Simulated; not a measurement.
**C2HSi (doublet): the correlation ladder at distance C2–Si3 = 2.083 Å, cc-pVDZ**

How much of the correlation energy of C2HSi (doublet) does each wave-function method recover here?

The runs use an electronic-structure code, Gaussian basis; cc-pVDZ, core rule «outside noble gas», up to 7 orbitals frozen.

Plan: UHF; CCSD(T) on ROHF; CCSD(T) on UHF; BCCD(T) on ROHF; CISD; CCSDT(Q) on ROHF; CCSDT(Q) on UHF; CASSCF and MRCISD+Q, 3 electrons in 3 orbitals; CASSCF and NEVPT2, 3 electrons in 3 orbitals; CASSCF and NEVPT2, 9 electrons in 9 orbitals.

21 further runs of the same task are left out: 16 that didn't finish, 5 set aside as unsound or not needed.

## (1) What is computed

The geometry derives from a PBE0/def2-TZVP stationary point (not a proven minimum). One bond is set to the value named and the two fragments are kept rigid.

4 atoms, charge 0, spin multiplicity 2.

Atoms are counted from 1 here; the program's logs count them from 0.

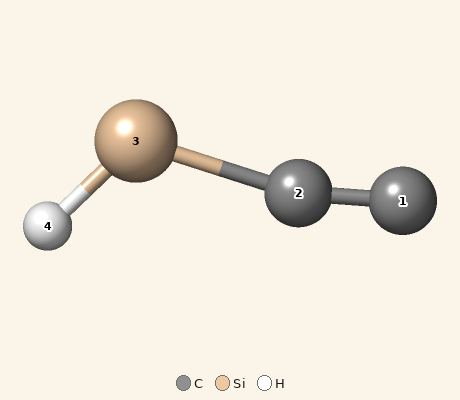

The structure; carbon grey, silicon light orange, hydrogen white; atoms are numbered from 1 in the order of the file.

As a file:

```
C     0.0000    0.0400    2.1303
C     0.0000    0.1643    0.8592
Si    0.0000   -0.1263   -1.2034
H     0.0000    1.0848   -2.0926
```

In the tables R marks a restricted open-shell determinant and U an unrestricted one; 'frontier' is the active space of 9 electrons in 9 orbitals; 'pair' is the active space of 3 electrons in 3 orbitals; energies count from the table's Hartree-Fock row.

## (2) UHF

File in.yaml:

```yaml
crystal:
  periodic: [false, false, false]
  atoms:
    - {symbol: C, position_ang: [0.000000, 0.039989, 2.130295]}
    - {symbol: C, position_ang: [0.000000, 0.164339, 0.859250]}
    - {symbol: Si, position_ang: [0.000000, -0.126311, -1.203372]}
    - {symbol: H, position_ang: [0.000000, 1.084776, -2.092605]}
basis:
  gaussian: {orbitals: cc-pVDZ}
magnetization: {spin_polarized: true, initial_magnetization: 1}
hamiltonian: {xc: hf}
output: {orbitals: {seedname: orbitals}}
```

Run with:

```console
dft run in.yaml --threads 1 --pin off --events-out ev --progress --plain --max-ram 2393MiB
```

Standard output, shortened:

```text
Functional definition: HF
  name "HF"
  cite "Fock, Z. Phys. 61, 126 (1930) doi:10.1007/BF01340294"
  parent pbe
[...]
496 factors; integrals over basis functions are off by at most 1.1e-3 eV
[...]
mean field -9932.96526424 eV, -365.0297406553 hartree, gradient 2.9e-6 eV, S^2 1.910755; 12 other end points of the search recorded, 0 dependent functions left out
reference -9932.96526424 eV, -365.0297406553 hartree; 14, 13 occupied and 37, 38 virtual orbitals, 496 factors
Total energy: -9932.96526424 eV, -365.0297406553 hartree
```

Wall time 4.5 s (1 thread of Arm Neoverse V2, shared host).

From the report: ⟨S²⟩ of the determinant 1.911 (pure doublet: 0.75). The determinant is far from a pure spin state, so its energy mixes those of several spin states (harmless only where they are near-degenerate, as at dissociation).

## (3) CCSD(T) on ROHF

Changes to in.yaml since step 2:

```diff
@@ -9,4 +9,3 @@
   gaussian: {orbitals: cc-pVDZ}
-magnetization: {spin_polarized: true, initial_magnetization: 1}
-hamiltonian: {xc: hf}
-output: {orbitals: {seedname: orbitals}}
+magnetization: {spin_polarized: false, initial_magnetization: 1}
+correlation: {method: ccsd_t, electrons: outside_noble_gas}
```

The command is unchanged.

Standard output, shortened:

```text
Functional definition: HF
  name "HF"
  cite "Fock, Z. Phys. 61, 126 (1930) doi:10.1007/BF01340294"
  parent pbe
[...]
496 factors; integrals over basis functions are off by at most 1.1e-3 eV
[...]
mean field -9932.62909191 eV, -365.0173865499 hartree, gradient 1.4e-6 eV, S^2 0.750000; 17 other end points of the search recorded, 0 dependent functions left out
[...]
determinant -9932.62909191 eV, -365.0173865499 hartree, with singles and doubles -9941.47039484 eV, -365.3422984398 hartree
determinant -9932.30707987 eV, -365.0055528259 hartree, with singles and doubles -9941.04857190 eV, -365.3267967327 hartree
determinant -9932.10415225 eV, -364.9980953734 hartree, with singles and doubles -9941.57722531 eV, -365.3462243872 hartree
determinant -9932.09322868 eV, -364.9976939394 hartree, with singles and doubles -9941.58599397 eV, -365.3465466292 hartree
[...]
determinant -9932.10415225 eV, -364.9980953734 hartree, with singles and doubles -9941.60695998 eV, -365.3473171160 hartree
determinant -9932.09322868 eV, -364.9976939394 hartree, with singles and doubles -9941.60230035 eV, -365.3471458778 hartree
determinant -9932.07149229 eV, -364.9968951420 hartree, with singles and doubles -9941.63087653 eV, -365.3481960329 hartree
[...]
unrestricted determinant -9932.96526424 eV, -365.0297406553 hartree, S^2 1.9108
7 core orbitals not correlated: weight in the atoms' cores, before any rotation towards them, 1.000 or more for the frozen orbitals, at most 0.000 for the correlated occupied ones
reference -9932.09322868 eV, -364.9976939394 hartree; 7, 6 occupied and 37, 38 virtual orbitals, 496 factors
second order -8.48602405 eV of doubles, -0.07717208 eV of singles
cycle   1  -9.50906909 eV  change    2.6e-6 eV  update   3.4e-6
perturbative correction -0.54132080 eV, -0.0198931725 hartree
Total energy: -9942.14361857 eV, -365.3670389555 hartree
```

Wall time 24 s (1 thread of Arm Neoverse V2, shared host).

From the report: correlation -10.0504 eV; T1 0.051; largest double amplitude 0.09.

## (4) CCSD(T) on UHF

Changes to in.yaml since step 3:

```diff
@@ -9,3 +9,3 @@
   gaussian: {orbitals: cc-pVDZ}
-magnetization: {spin_polarized: false, initial_magnetization: 1}
+magnetization: {spin_polarized: true, initial_magnetization: 1}
 correlation: {method: ccsd_t, electrons: outside_noble_gas}
```

Same command.

Standard output, shortened:

```text
Functional definition: HF
  name "HF"
  cite "Fock, Z. Phys. 61, 126 (1930) doi:10.1007/BF01340294"
  parent pbe
[...]
496 factors; integrals over basis functions are off by at most 1.1e-3 eV
[...]
mean field -9932.96526424 eV, -365.0297406553 hartree, gradient 7.2e-6 eV, S^2 1.910756; 27 other end points of the search recorded, 0 dependent functions left out
determinant -9932.96526424 eV, -365.0297406553 hartree, with singles and doubles -9941.42855192 eV, -365.3407607406 hartree
determinant -9932.85400745 eV, -365.0256520435 hartree, with singles and doubles -9941.35384188 eV, -365.3380151976 hartree
determinant -9932.70308291 eV, -365.0201056690 hartree, with singles and doubles -9941.48902165 eV, -365.3429829622 hartree
determinant -9932.66662261 eV, -365.0187657776 hartree, with singles and doubles -9941.00740710 eV, -365.3252839540 hartree
[...]
determinant -9932.38414062 eV, -365.0083847559 hartree, with singles and doubles -9941.05135713 eV, -365.3268990879 hartree
determinant -9932.29906989 eV, -365.0052584643 hartree, with singles and doubles -9941.61037405 eV, -365.3474425809 hartree
determinant -9932.00775063 eV, -364.9945526792 hartree, with singles and doubles -9941.21421920 eV, -365.3328841585 hartree
determinant -9932.77644520 eV, -365.0228016835 hartree, with singles and doubles -9941.54220744 eV, -365.3449375040 hartree
7 core orbitals not correlated: weight in the atoms' cores, before any rotation towards them, 1.000 or more for the frozen orbitals, at most 0.000 for the correlated occupied ones
reference -9932.96526424 eV, -365.0297406553 hartree; 7, 6 occupied and 37, 38 virtual orbitals, 496 factors
second order -6.69465742 eV of doubles, -0.00000000 eV of singles
cycle   1  -8.60025200 eV  change   -2.3e-6 eV  update   3.9e-6
perturbative correction -0.46672409 eV, -0.0171517939 hartree
Total energy: -9942.03224033 eV, -365.3629458808 hartree
```

Wall time 41 s (1 thread of Arm Neoverse V2, shared host).

From the report: ⟨S²⟩ of the determinant 1.911 (pure doublet: 0.75); correlation -9.0670 eV; T1 0.117; largest double amplitude 0.11. The determinant is far from a pure spin state, so its energy mixes those of several spin states (harmless only where they are near-degenerate, as at dissociation).

## (5) BCCD(T) on ROHF

Changes to in.yaml since step 4:

```diff
@@ -9,3 +9,3 @@
   gaussian: {orbitals: cc-pVDZ}
-magnetization: {spin_polarized: true, initial_magnetization: 1}
-correlation: {method: ccsd_t, electrons: outside_noble_gas}
+magnetization: {spin_polarized: false, initial_magnetization: 1}
+correlation: {method: bccd_t, electrons: outside_noble_gas}
```

Same command.

Standard output, shortened:

```text
Functional definition: HF
  name "HF"
  cite "Fock, Z. Phys. 61, 126 (1930) doi:10.1007/BF01340294"
  parent pbe
[...]
496 factors; integrals over basis functions are off by at most 1.1e-3 eV
[...]
mean field -9932.62909191 eV, -365.0173865499 hartree, gradient 1.4e-6 eV, S^2 0.750000; 17 other end points of the search recorded, 0 dependent functions left out
[...]
determinant -9932.62909191 eV, -365.0173865499 hartree, with singles and doubles -9941.47039484 eV, -365.3422984398 hartree
determinant -9932.30707987 eV, -365.0055528259 hartree, with singles and doubles -9941.04857190 eV, -365.3267967327 hartree
determinant -9932.10415225 eV, -364.9980953734 hartree, with singles and doubles -9941.57722531 eV, -365.3462243872 hartree
determinant -9932.09322868 eV, -364.9976939394 hartree, with singles and doubles -9941.58599397 eV, -365.3465466292 hartree
[...]
determinant -9932.10415225 eV, -364.9980953734 hartree, with singles and doubles -9941.60695998 eV, -365.3473171160 hartree
determinant -9932.09322868 eV, -364.9976939394 hartree, with singles and doubles -9941.60230035 eV, -365.3471458778 hartree
determinant -9932.07149229 eV, -364.9968951420 hartree, with singles and doubles -9941.63087653 eV, -365.3481960329 hartree
[...]
unrestricted determinant -9932.96526424 eV, -365.0297406553 hartree, S^2 1.9108
7 core orbitals not correlated: weight in the atoms' cores, before any rotation towards them, 1.000 or more for the frozen orbitals, at most 0.000 for the correlated occupied ones
reference -9932.09322868 eV, -364.9976939394 hartree; 7, 6 occupied and 37, 38 virtual orbitals, 496 factors
second order -8.48602405 eV of doubles, -0.07717208 eV of singles
cycle   1  -9.44281250 eV  change    6.6e-2 eV  update   3.3e-2
[...]
cycle  27  -9.44013655 eV  change    1.6e-6 eV  update   2.5e-6
perturbative correction -0.63449450 eV, -0.0233172428 hartree
Total energy: -9942.16785973 eV, -365.3679298016 hartree
```

Wall time 24 s (1 thread of Arm Neoverse V2, shared host).

From the report: correlation -10.0746 eV; largest double amplitude 0.09.

## (6) CISD

Changes to in.yaml since step 5:

```diff
@@ -10,2 +10,2 @@
 magnetization: {spin_polarized: false, initial_magnetization: 1}
-correlation: {method: bccd_t, electrons: outside_noble_gas}
+correlation: {active_space: {ras: {orbitals: [6, 1, 37], electrons: 13, max_holes: 2, max_particles: 2}, fixed_orbitals: true}}
```

Same command.

Standard output, shortened:

```text
Functional definition: HF
  name "HF"
  cite "Fock, Z. Phys. 61, 126 (1930) doi:10.1007/BF01340294"
  parent pbe
[...]
496 factors; integrals over basis functions are off by at most 1.1e-3 eV
[...]
mean field -9932.62909191 eV, -365.0173865499 hartree, gradient 1.4e-6 eV, S^2 0.750000; 15 other end points of the search recorded, 0 dependent functions left out
reference -9932.62909191 eV, -365.0173865499 hartree; 14, 13 occupied and 37, 38 virtual orbitals, 496 factors
state -9940.43958294 eV, -365.3044168010 hartree
Total energy: -9940.43958294 eV, -365.3044168010 hartree
```

It took 6 s on 1 thread of Arm Neoverse V2, shared host.

From the report: 67,617 determinants.

## (7) CCSDT(Q) on ROHF

Changes to in.yaml since step 6:

```diff
@@ -10,2 +10,2 @@
 magnetization: {spin_polarized: false, initial_magnetization: 1}
-correlation: {active_space: {ras: {orbitals: [6, 1, 37], electrons: 13, max_holes: 2, max_particles: 2}, fixed_orbitals: true}}
+correlation: {method: ccsdt_q, electrons: outside_noble_gas}
```

Same command.

Standard output, shortened:

```text
Functional definition: HF
  name "HF"
  cite "Fock, Z. Phys. 61, 126 (1930) doi:10.1007/BF01340294"
  parent pbe
[...]
943 factors; integrals over basis functions are off by at most 2.2e-7 eV
[...]
mean field -9932.62912827 eV, -365.0173878860 hartree, gradient 1.4e-6 eV, S^2 0.750000; 17 other end points of the search recorded, 0 dependent functions left out
[...]
determinant -9932.62912827 eV, -365.0173878860 hartree, with singles and doubles -9941.47044562 eV, -365.3423003058 hartree
determinant -9932.30711537 eV, -365.0055541303 hartree, with singles and doubles -9941.04862424 eV, -365.3267986560 hartree
determinant -9932.10419029 eV, -364.9980967713 hartree, with singles and doubles -9941.57727377 eV, -365.3462261679 hartree
determinant -9932.09326626 eV, -364.9976953203 hartree, with singles and doubles -9941.58604281 eV, -365.3465484243 hartree
[...]
determinant -9932.10419029 eV, -364.9980967713 hartree, with singles and doubles -9941.60700894 eV, -365.3473189152 hartree
determinant -9932.09326626 eV, -364.9976953203 hartree, with singles and doubles -9941.60234909 eV, -365.3471476689 hartree
determinant -9932.07152944 eV, -364.9968965072 hartree, with singles and doubles -9941.63092587 eV, -365.3481978461 hartree
[...]
unrestricted determinant -9932.96530804 eV, -365.0297422649 hartree, S^2 1.9108
7 core orbitals not correlated: weight in the atoms' cores, before any rotation towards them, 1.000 or more for the frozen orbitals, at most 0.000 for the correlated occupied ones
reference -9932.09326626 eV, -364.9976953203 hartree; 7, 6 occupied and 37, 38 virtual orbitals, 943 factors
second order -8.48606272 eV of doubles, -0.07717240 eV of singles
cycle   1  -8.80896606 eV  change   -2.4e-1 eV  update   1.4e-1
[...]
cycle  40  -10.14752787 eV  change    7.7e-7 eV  update   6.1e-7
perturbative correction -0.08480758 eV, -0.0031166209 hartree
Total energy: -9942.32560170 eV, -365.3737267122 hartree
```

Wall time 1.9 min (1 thread of Arm Neoverse V2, shared host); peak memory 0.83 GiB.

From the report: correlation -10.2323 eV; T1 0.081; largest double amplitude 0.19.

[end of part 1 of 2]
